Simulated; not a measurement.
# Angle-resolved view of the (110) face of bcc Rb (4-atom slab), part 2 of 3

Aim: the bands that angle-resolved photoemission would see on the (110) face of bcc Rb (4-atom slab), and the vacuum level.

DFT, PBEsol, plane-wave PAW, default files, scalar-relativistic (the session's first sound run).

So far. Step 2 (The crystal that the slab is cut from): At the Fermi level the DOS is 0.90 states/eV a cell, and on the broadened curves Rb 5s holds 91 % of the total there.

## (3) Bands by layer

System of this step: Rb. The cell holds 4 atoms: 4 Rb. Its edges and angles: a = 4.854 Å, b = 7.927 Å, c = 27.890 Å, α = 90.0°, β = 90.0°, γ = 144.7°. It derives from Rb. How the cell was made: stoichiometric; both faces alike. Regions: L1, 1 atom (1 Rb); L2, 1 atom (1 Rb); L3, 1 atom (1 Rb); rest, 1 atom (1 Rb). Vacuum lies along c.

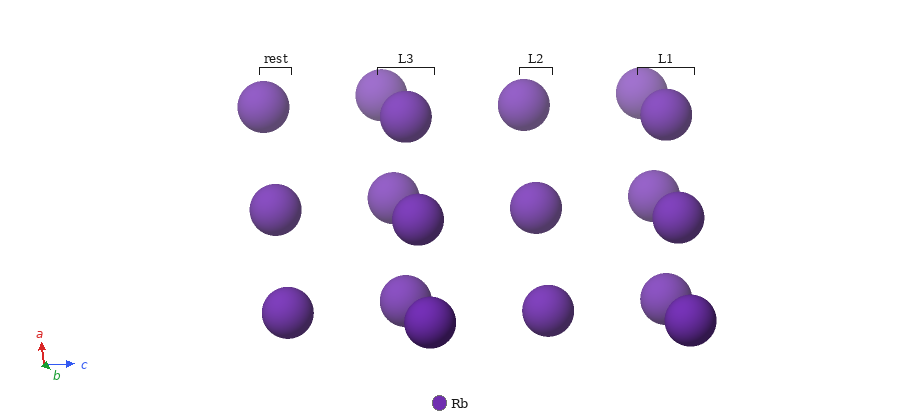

The cell of this step (rubidium purple). 2×1×1 cells are drawn. Some periodic images of atoms are drawn too.

The main run: bands along the zone's path, each state's share in the top and middle regions, the DOS and the planar potential.

Input file input.yaml:

```yaml
crystal:
  lattice:
    - [4.8540723882, 0.0, 0.0]
    - [-6.4720965176, 4.5764633361, 0.0]
    - [0.0, 0.0, 27.8900005257]
  atoms:
    - { symbol: Rb, position: [0.0, 0.0, 0.713158844] }
    - { symbol: Rb, position: [0.0, 0.5, 0.571052948] }
    - { symbol: Rb, position: [0.0, 0.0, 0.428947052] }
    - { symbol: Rb, position: [0.0, 0.5, 0.286841156] }
kpoints:
  mp_grid: { grid: [14, 14, 1] }
scf:
  occupations: { method: fermi_dirac, width: 0.05 }
  n_extra_bands: 8
hamiltonian:
  xc: pbesol
  pseudopotentials: { kind: paw }
output:
  forces: true
  write_potential: true
  volumetric_format: []
  efg: { contact_densities: true }
  dos:
    projected: true
    de: 0.05
    e_range: [-30, 12]
    method: { smearing: { sigma: 0.15, scheme: gaussian } }
  eigenstates:
    kpoints:
      - [0.5, 0.0, 0.0]
      - [0.45833333, 0.0, 0.0]
      - [0.41666667, 0.0, 0.0]
      - [0.375, 0.0, 0.0]
      - [0.33333333, 0.0, 0.0]
      - [0.29166667, 0.0, 0.0]
      # [... 32 more points ...]
      - [0.05, 0.05, 0.0]
      - [0.025, 0.025, 0.0]
    e_range: [-8.0, 4.0]
    unfold:
      supercell_matrix: [[1, 0, 0], [0, 1, 0], [0, 0, 1]]
      layers:
        axis: 3
        edges: [0.143421, 0.357894, 0.464474, 0.535526, 0.642106, 0.856579]
```

Started as:

```
> dft run input.yaml --threads 2 --pin off --max-ram 4096MiB --backend cpu --events-out ev --progress --plain --runs-dir out
```

Numbers of over 12 decimals in the logs are rounded to 6 here.

The log of the run:

```text
[...]
Crystal: 4 atoms, lattice volume = 619.562 Å³
Basis set: ecut = 420 eV, 12101 PW (Γ), exchange–correlation on 72×108×384 points (8 copies of the dense FFT grid, shifted against one another)
Bands: 26, of which v1, the nominal top of the filled ones, is band 18 counted from 1 (17 counted from 0)
Symmetry: 8 space group operations
[...]
k-points: 57 of 196
[...]
SCF iter   1: F=—  HF=-12867.727101 eV  |F-HF|=—  |Δ(HF+E_count)|=         —  Δρ=7.04e-4  dr2=8.48e-2  ethr=1.77e-3  ⟨swp⟩=11.3  Hψ=9068  notcnv=0  defer=6
[...]
SCF iter   7: F=-12867.723709 eV  HF=-12867.723709 eV  |F-HF|=6.59e-8  |Δ(HF+E_count)|=  5.53e-10  Δρ=2.59e-6  dr2=9.33e-8  ethr=2.78e-10  ⟨swp⟩=14.7  Hψ=12533  notcnv=0
SCF 1 converged in 7 iterations: F = -12867.723709 eV  dr2 = 9.33e-8
[...]
NSCF: frozen V_eff on 40 k-points
WARN: The output density's exchange-correlation potential varies sharply where the density is thin. Do not read a vacuum level from v_tot or v_xc, or from such a field of the output density. On a cell that repeats whose density bears no net charge and no dipole along the vacuum's axis use v_es (v_loc + v_h of the components); under efield.dipole_correction with no amplitude use v_es + v_field, which holds any externa [...]
SCF converged after 7 iterations
Free energy (F): -12867.723709 eV
[...]
Internal energy: -12867.692397 eV  (E = F + TS)
E sigma→0 (E₀):  -12867.708053 eV
Entropy (-TS):   -0.031312 eV (-7.828 meV/atom)
Fermi energy:    0.215625 eV
[...]
--- Forces (eV/Å), atoms counted from 1 ---
  atom   1  Rb     0.00000000    -0.00000000    -0.01374962
  atom   2  Rb    -0.00000000     0.00000000     0.00656025
  atom   3  Rb     0.00000000    -0.00000000    -0.00656025
  atom   4  Rb    -0.00000000     0.00000000     0.01374962
  max |Σ_I F_I| component: 0.00e0 eV/Å
[...]
atom   1  Rb V_zz =    +1.188441   η = 0.2402   by run symmetry: allowed
            electrostatic potential = -5296.577194 V   contact ρ = 361354.808365 e/Å³
  atom   2  Rb V_zz =    -0.231221   η = 0.1749   by run symmetry: allowed
            electrostatic potential = -5296.785728 V   contact ρ = 361353.955052 e/Å³
  atom   3  Rb V_zz =    -0.231221   η = 0.1749   by run symmetry: allowed
            electrostatic potential = -5296.785728 V   contact ρ = 361353.955052 e/Å³
  atom   4  Rb V_zz =    +1.188441   η = 0.2402   by run symmetry: allowed
            electrostatic potential = -5296.577194 V   contact ρ = 361354.808365 e/Å³
--- Band table (eV; the first three rows and the last of 57) ---
  k-point 0: bands = [... 14 lower, -12.6471, -12.6471, -1.6759, -1.3300, -0.7614, -0.0690, 0.9334, 1.3314, ... 4 higher]
  k-point 1: bands = [... 14 lower, -12.6492, -12.6490, -1.6296, -1.2848, -0.7173, -0.0250, 0.9549, 1.3626, ... 4 higher]
  k-point 2: bands = [... 14 lower, -12.6537, -12.6514, -1.4924, -1.1513, -0.5875, 0.1040, 1.0184, 1.4540, ... 4 higher]
  k-point 56: bands = [... 14 lower, -12.6935, -12.6610, 0.5808, 0.9278, 1.0551, 1.1479, 1.3352, 1.3442, ... 4 higher]
```

Elapsed: 77 s, on 2 threads of Arm Neoverse N1, shared host; peak memory 1.2 GiB; 2.5 min of CPU time.

Numbers from this step:

```
free energy                                    : -12867.7237 eV
energy at zero smearing                        : -12867.7081 eV
smearing term TS                               : 0.03131 eV
Fermi energy                                   : 0.2156 eV
symmetry operations                            : 8
share of occupied states in no projected shell : 0.0032 of the occupied states in the window
DOS at the Fermi level                         : 3.807 states/eV/cell
work function, upper face                      : 2.284 eV
work function, lower face                      : 2.284 eV
```

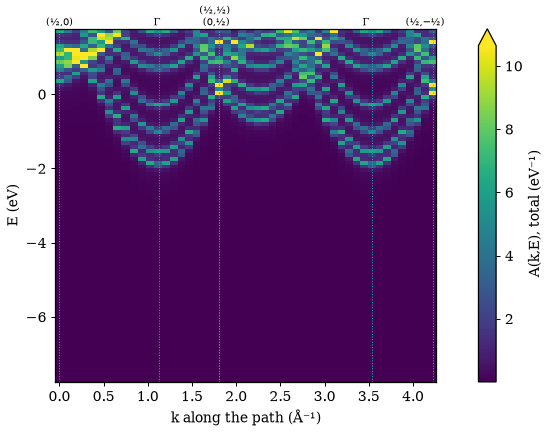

A(k,E), total over k along the path and E. Zero: Fermi level.

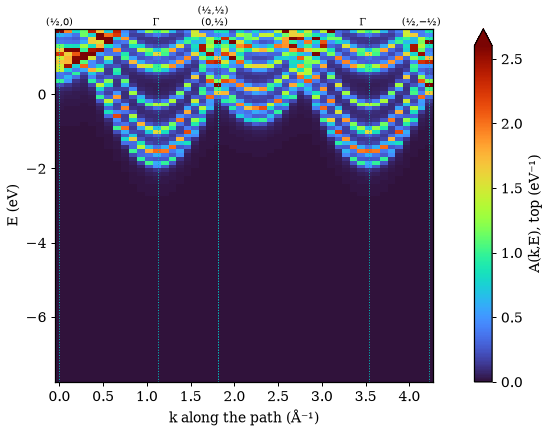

A(k,E), top over k along the path and E. Zero: Fermi level.

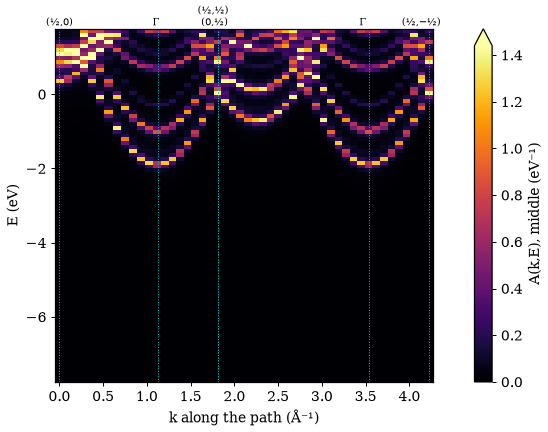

A(k,E), middle over k along the path and E. Zero: Fermi level.

Peaks of A(k,E) at the labelled points: for each region the eleven nearest the zero at most, each over 6 % of that point's highest, and the highest may be left out; weight and spread sum the levels within three half widths or 0.3 eV, so near peaks share levels. Peaks of the spectral function, the first 40 of 73 rows:

```csv
point,weight on,E (eV),A (1/eV),weight near the peak,rms spread of levels (eV)
"(½,0)",total,0.36,6.633,1,0
"(½,0)",total,0.72,7.901,3,0.09
"(½,0)",total,0.84,9.237,5,0.161
"(½,0)",total,0.92,9.079,5,0.161
"(½,0)",total,1.12,14.03,5,0.152
"(½,0)",total,1.26,8.191,3,0.068
"(½,0)",top,0.36,1.037,0.15,0
"(½,0)",top,0.72,2.473,0.757,0.099
"(½,0)",top,0.84,1.705,1.253,0.171
"(½,0)",top,0.94,2.223,1.253,0.171
"(½,0)",top,1.12,3.408,1.054,0.137
"(½,0)",top,1.26,1.446,0.645,0.06
"(½,0)",middle,0.36,1.333,0.206,0
"(½,0)",middle,0.84,1.529,0.706,0.136
"(½,0)",middle,1.12,3.105,0.807,0.147
"(½,0)",middle,1.26,1.074,0.583,0.058
Γ,total,-1.9,6.345,1,0
Γ,total,-1.54,6.484,1,0
Γ,total,-0.98,6.461,1,0
Γ,total,-0.28,6.395,1,0
Γ,total,0.72,6.513,1,0
Γ,total,1.12,6.507,1,0
Γ,total,1.68,6.306,1,0
Γ,top,-1.9,1.002,0.153,0
Γ,top,-1.54,2.211,0.345,0
Γ,top,-0.98,2.089,0.324,0
Γ,top,-0.28,1.429,0.222,0
Γ,top,0.72,2.011,0.309,0
Γ,top,1.12,2.141,0.331,0
Γ,top,1.68,1.181,0.186,0
Γ,middle,-1.9,1.28,0.206,0
Γ,middle,-1.54,0.088,0.008,0
Γ,middle,-0.98,1.145,0.179,0
Γ,middle,-0.28,0.225,0.034,0
Γ,middle,0.72,0.756,0.118,0
Γ,middle,1.12,0.208,0.03,0
Γ,middle,1.68,0.754,0.121,0
"(0,½)",total,0.06,13.48,4,0.105
"(0,½)",total,0.26,13.1,4,0.105
"(0,½)",total,0.92,13.03,2,0
```

The DOS has structure finer than the step of the table below, so its rows give means over 2 eV, whole bins alone (the curve runs from -30.0 to 1.43 eV). Peaks (eV: height): total -28.9: 18.7, -13.0: 56.5; Rb 4p -13.0: 56.3; Rb 5s 0.3: 3.71; Rb 5p* 1.3: 8.29; Rb 4s -28.9: 18.6.

* holds the states left over by the projection beside any projected weight of its own. The DOS by E, zero at the Fermi level; means over each step; values in states/eV/cell:

```csv
E (eV),total,Rb 4p,Rb 5s,Rb 5p*,Rb 4s
-28,2.74,0,0.0115,0,2.72
-26,0,0,0,0,0
-24,0,0,0,0,0
-22,0,0,0,0,0
-20,0,0,0,0,0
-18,0,0,0,0,0
-16,0,0,0,0,0
-14,6.20,6.18,0.0166,0,0
-12,5.80,5.78,0.0152,0,0
-10,0,0,0,0,0
-8,0,0,0,0,0
-6,0,0,0,0,0
-4,0,0,0,0,0
-2,0.575,0,0.565,0.00949,0
0,3.74,0,2.73,1.02,0
```

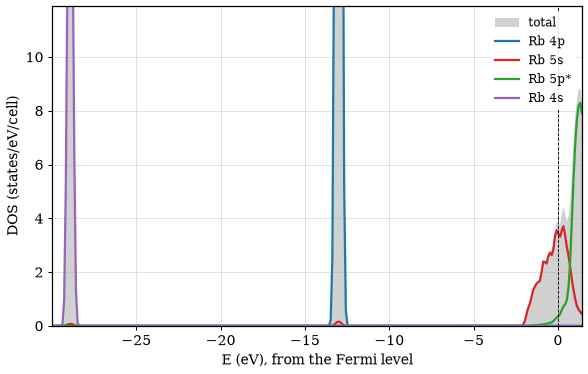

DOS, plotted against E. The peaks of deep states run off the scale.

This run's widths, added to any smearing of the DOS itself: Gaussian 0.15 eV, Lorentzian 0.1 eV. Table of intensity by binding energy, zero at the Fermi level; values in % of the maximum within 13 eV:

```csv
binding energy (eV),21.2 eV,40.8 eV,150 eV,1486.7 eV,5414.7 eV
0.0,59.5,0.139,0.655,0.290,0.628
2.5,0.928,0.0109,0.0207,0.0135,0.0202
5.0,0.116,0.0151,0.0170,0.0152,0.0167
7.5,0.0450,0.0313,0.0324,0.0304,0.0317
10.0,0.0239,0.104,0.104,0.100,0.102
12.5,-,5.74,6.04,6.32,6.34
15.0,-,0.252,0.244,0.231,0.232
17.5,-,0.0482,0.0521,0.0473,0.0510
20.0,-,0.0201,0.0287,0.0233,0.0296
22.5,-,0.0114,0.0292,0.0197,0.0319
25.0,-,0.00876,0.0571,0.0327,0.0656
27.5,-,0.0207,0.400,0.214,0.475
```

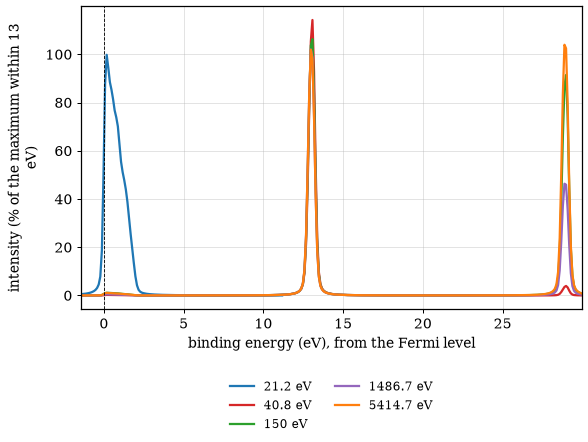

Intensity against binding energy.

Maxima picked by a test of local sharpness, so broad peaks and shoulders can be missing; peaks within 0.45 eV of a curve's cut are left out. Valence peaks, by row:

```csv
photon energy (eV),binding energy (eV),height (% of the maximum within 13 eV),main shell,its share (%)
21.2,0.15,100,Rb 5s,84.49
40.8,13.05,115.7,Rb 4p,99.99
150,28.95,92.93,Rb 4s,99.97
150,13.05,108.9,Rb 4p,99.95
1487,28.9,47.51,Rb 4s,99.97
1487,13,104.1,Rb 4p,99.98
5415,28.9,106.5,Rb 4s,99.97
5415,13,103.8,Rb 4p,99.95
```

The planar mean, electrostatic potential oscillates, so the rows of the table below give means over windows of 2.5 Å about each position, cut where the curve ends. Its maxima inside the range that stand out by 2 % of the span (Å: eV): 10.0: 1.88, 13.9: 1.87, 17.9: 1.88. Its minima: 8.0: -8.95, 11.9: -8.79, 16.0: -8.79, 19.9: -8.95.

From the Fermi level. Planar mean, electrostatic potential against z; means over each step:

```csv
z (Å),"planar mean, electrostatic potential (eV)"
0.0,2.28
2.5,2.28
5.0,2.07
7.5,-3.17
10.0,0.987
12.5,-2.92
15.0,-2.03
17.5,0.394
20.0,-3.38
22.5,1.92
25.0,2.28
27.5,2.28
```

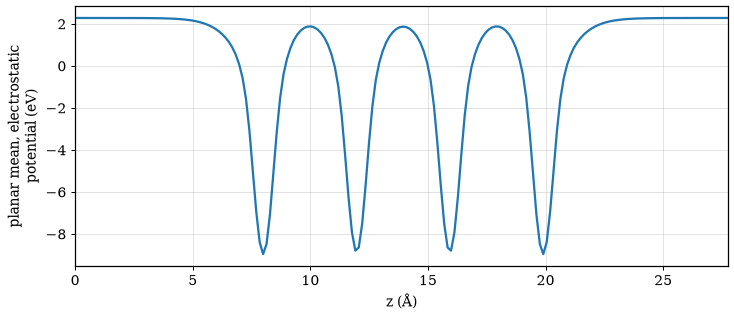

Planar mean, electrostatic potential, plotted against z.

Sums over each group's atoms; left-over states aren't shared out by site. Site centres, by row:

```csv
group,element,shell,occupied states,centre of occupied part (eV),centre up to the window's top (eV)
layer 1,Rb,4s,1.993,-29.02,-29.02
layer 1,Rb,5s,0.9806,-1.061,-0.3731
layer 1,Rb,4p,5.986,-13.11,-13.11
layer 2,Rb,4s,1.991,-28.82,-28.82
layer 2,Rb,5s,0.9846,-1.245,-0.4891
layer 2,Rb,4p,5.982,-12.91,-12.91
layer 3,Rb,4s,1.991,-28.82,-28.82
layer 3,Rb,5s,0.9846,-1.245,-0.4891
layer 3,Rb,4p,5.982,-12.91,-12.91
other layers,Rb,4s,1.993,-29.02,-29.02
other layers,Rb,5s,0.9806,-1.061,-0.3731
other layers,Rb,4p,5.986,-13.11,-13.11
```

The spectra weight each projected shell by its atomic cross section (Dirac–Hartree–Slater) and angular factor, for linear light with the analyser at 10° from the polarisation. Broadening, on top of any smearing of the DOS itself: a Gaussian of 0.15 eV and a Lorentzian of 0.1 eV plus 0 times the binding energy (full widths), Fermi edge at 20 K. Each atom is damped by exp[−depth/(λ cos θ)], θ = 0° from the normal, λ from the universal curve. Curves are cut 10 eV under the photon energy, above any shell that the free atom's threshold puts out of reach, or at the lower edge of the window: 11.2 eV at 21.2 eV, 30 eV at 40.8 eV, 30 eV at 150 eV, 30 eV at 1486.7 eV and 30 eV at 5414.7 eV. A star in tables and legends marks shells that hold the states left over by the projection (0.3 % of the filled ones), a stand-in for orbitals that the files don't project on. Dipole terms alone, which is rough above 3 keV; no background, satellites or final-state effects.

Share of each shell in the spectrum's area (%), by photon energy:

```csv
shell,21.2 eV,40.8 eV,150 eV,1486.7 eV,5414.7 eV
Rb 4s,0.0,3.2,44.9,30.8,49.6
Rb 5s,90.7,0.5,1.4,0.8,1.3
Rb 4p,0.0,96.2,53.7,68.4,49.0
Rb 5p*,9.3,0.0,0.0,0.0,0.0
```

Cross sections used, in Mb an electron:

```csv
shell,21.2 eV,40.8 eV,150 eV,1486.7 eV,5414.7 eV
Rb 4s,-,0.043,0.059,0.0017,1.3e-4
Rb 5s,0.019,0.013,0.0038,9.0e-5,7.0e-6
Rb 4p,-,0.44,0.038,0.0014,5.6e-5
Rb 5p*,0.049,0.0066,0.0012,3.9e-5,1.6e-6
```

Regions along c: top from 17.9 to 23.9 Å, middle from 13.0 to 14.9 Å. The middle region lies between layers and holds no atom.

States with weight above 0.08 nearest the zero at (½,0) of the zone, within the window kept, -1.9 to 1.7 eV (levels that the program groups as degenerate share a row):

```csv
E (eV),"weight, total","weight, top","weight, middle"
0.36,1.00,0.15,0.21
0.71,1.00,0.35,0.01
0.84,1.00,0.14,0.22
0.93,1.00,0.27,0.00
1.12,1.00,0.15,0.37
1.13,1.00,0.34,0.10
1.27,1.00,0.15,0.11
```

States with weight above 0.08 nearest the zero at Γ of the zone, within the window kept, -1.9 to 1.7 eV (levels that the program groups as degenerate share a row):

```csv
E (eV),"weight, total","weight, top","weight, middle"
-1.89,1.00,0.15,0.21
-1.55,1.00,0.34,0.01
-0.98,1.00,0.32,0.18
-0.28,1.00,0.22,0.03
0.72,1.00,0.31,0.12
1.12,1.00,0.33,0.03
1.69,1.00,0.19,0.12
```

States with weight above 0.08 nearest the zero at (0,½) of the zone, within the window kept, -1.9 to 1.7 eV (levels that the program groups as degenerate share a row):

```csv
E (eV),"weight, total","weight, top","weight, middle"
0.06,2.00,0.27,0.48
0.27,2.00,0.65,0.04
0.92,2.00,0.63,0.38
1.40,2.00,0.64,0.11
```

States with weight above 0.08 nearest the zero at (½,½) of the zone, within the window kept, -1.9 to 1.7 eV (levels that the program groups as degenerate share a row):

```csv
E (eV),"weight, total","weight, top","weight, middle"
0.06,2.00,0.27,0.48
0.27,2.00,0.65,0.04
0.92,2.00,0.63,0.38
1.40,2.00,0.64,0.11
```

The largest force component on a free atom is 0.014 eV/Å, so the atoms are at rest for these settings too. At the Fermi level the DOS is 3.81 states/eV a cell, and on the broadened curves Rb 5s holds 91 % of the total there.

(Continued in part 3 of 3.)

[Logs are printed without paths, hosts, clocks, repeated set-up lines and the standing remarks that a program may print on its own settings, such as how far it seeks lower states.]

[Hosts, paths, dates, database ids (printed as entryN), source tags and the programs' standing remarks are cut or masked in the printed files.]

[Maps of the electrostatic potential energy from the program leave out the sawtooth potential of an applied field or a dipole correction, so their vacuum need not be flat; work functions include it.]
